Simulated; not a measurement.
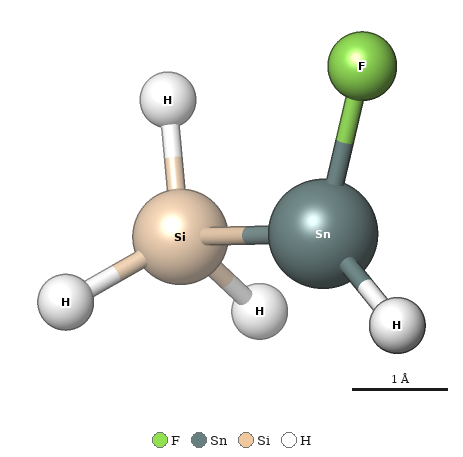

*The structure as given in the input (ball-and-stick view, seen at a tilt). Sticks mark near contacts.*

Bond lengths as drawn: F–Sn 1.88 Å, H–Si 1.47 to 1.48 Å, H–Sn 1.70 Å and Si–Sn 2.62 Å.

## SnSiH₄F (charge +1): single-point calculation

The run: single-point calculation of SnSiH₄F, charge +1. Method and program: RKS wB97M-V/def2-TZVPP.

The geometry comes from this level: PBE0-D4/def2-TZVP.

The input:
```yaml
crystal:
  periodic: [false, false, false]
  atoms:
    - {symbol: F, position_ang: [-1.152012, -1.772232, 1.502467]}
    - {symbol: Sn, position_ang: [-0.713025, -1.105315, -0.202074]}
    - {symbol: Si, position_ang: [0.702896, 1.086971, -0.015163]}
    - {symbol: H, position_ang: [-1.422766, -2.210012, -1.280744]}
    - {symbol: H, position_ang: [1.934192, 0.706160, -0.737063]}
    - {symbol: H, position_ang: [0.814851, 1.237388, 1.447517]}
    - {symbol: H, position_ang: [-0.164135, 2.057039, -0.714940]}
basis:
  gaussian: {orbitals: def2-TZVPP}
total_charge: 1
hamiltonian: {xc: {name: wB97M-V}}
```

Hardware: 2 threads of Arm Neoverse V1, 23 GiB of memory available, shared host.

Launched with:
```bash
dft run in.yaml --threads 2 --pin off --events-out ev --progress --plain --max-ram 4352MiB
```

Output:
```
Functional definition: wB97M-V
  name "wB97M-V"
  cite "Mardirossian & Head-Gordon, J. Chem. Phys. 144, 214110 (2016) doi:10.1063/1.4952647"
  cite "Becke, J. Chem. Phys. 107, 8554 (1997) doi:10.1063/1.475007"
  cite "Vydrov & Van Voorhis, J. Chem. Phys. 133, 244103 (2010) doi:10.1063/1.3521275"
  # Of w^i u^j: cxij and so on, Table III.
  parameter omega = 0.3/bohr
  parameter cx = 0.15
  parameter cx01 = 1.007
  parameter cx10 = 0.259
  parameter css00 = 0.443
  parameter css04 = -1.437
  parameter css10 = -4.535
  parameter css20 = -3.390
  parameter css43 = 4.278
  parameter cos00 = 1.000
  parameter cos10 = 1.358
  parameter cos20 = 2.924
  parameter cos21 = -8.812
  parameter cos60 = -1.390
  parameter cos61 = 9.142
  parameter b = 6.0
  parameter c = 0.01
  gx(w, u) = 1 - cx + cx01*u + cx10*w
  gss(w, u) = css00 + css04*u^4 + css10*w + css20*w^2 + css43*w^4*u^3
  gos(w, u) = cos00 + cos10*w + (cos20 + cos21*u)*w^2 + (cos60 + cos61*u)*w^6
  exchange = spin_sum(e_x_unif_sr(omega)*gx(b97_w, b97_u_x)) + cx*exact_x_sr(omega) + exact_x_lr(omega)
  correlation = spin_sum(e_c_pw_mod_same_spin*gss(b97_w, b97_u_same))
      + integral(e_c_pw_mod_opposite_spin*gos(b97_w_opposite, b97_u_opposite)) + vv10(b, c)
1115 factors; their error is unknown
247 factors; integrals over basis functions are off by at most 1.7e-5 eV
mean field evaluation 1: about -16473.7323 eV, gradient 7.4e1 eV
mean field evaluation 2: about -16443.6545 eV, gradient 1.5e2 eV
mean field evaluation 4: about -16482.2194 eV, gradient 2.0e0 eV
mean field evaluation 8: about -16482.2354 eV, gradient 5.2e-2 eV
mean field evaluation 16: about -16482.2848 eV, gradient 4.0e-5 eV
mean field -16482.28478648 eV, -605.7127938093 hartree, gradient 1.3e-5 eV, S^2 0.000000; 0 other end points of the search recorded, 0 dependent functions left out
reference -16482.28484049 eV, -605.7127957941 hartree; 24, 24 occupied and 155, 155 virtual orbitals, 1115 factors
Total energy: -16482.28484049 eV, -605.7127957941 hartree
```

Key numbers:

| quantity | value |
| --- | --- |
| outcome | converged |
| total energy | −16482.2848 eV |
| SCF solution under orbital rotations | stable |
| wall time | 10 s (CPU time 19 s) |
| peak memory | 0.34 GiB |
